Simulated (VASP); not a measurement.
# Bands of ZrS₂ along high-symmetry lines

ZrS₂ (space group P3̄m1, No. 164), a = 3.630 Å and c = 5.850 Å. The plot shows bands computed with PBE in VASP (a plane-wave cutoff of 370 eV and 6 × 6 × 4 k-points). Dots are the computed points. Zero is the top of the valence band.

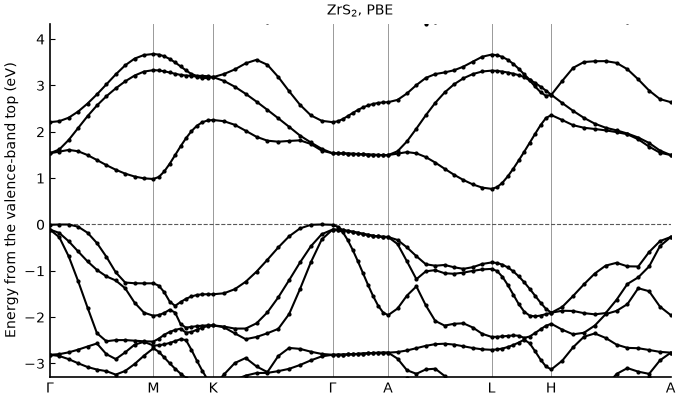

Along this path the valence-band top lies between Γ and K (about 9 % of the way from Γ) and the conduction-band bottom at L. The gap between them is 0.77 eV and indirect; the smallest vertical gap is 1.54 eV, at Γ. Another maximum, between Γ and M (about 9 % of the way from Γ), lies only 1 meV lower. Gaps from PBE tend to fall short of measured ones, often by a third or more.

```
point  highest filled (eV)  lowest empty (eV)  difference (eV)
    Γ                −0.01               1.54             1.54
    M                −1.27               0.98             2.25
    K                −1.51               2.25             3.76
    A                −0.27               1.50             1.77
    L                −0.82               0.77             1.59
    H                −1.90               2.36             4.26
```

Run time: 16 s on 8 MPI ranks of Intel Xeon Platinum 8488C (Sapphire Rapids), shared host (VASP, SCF and bands, PBE, ZrS2, 3 atoms, k-mesh 6×6×4, cutoff 370 eV).
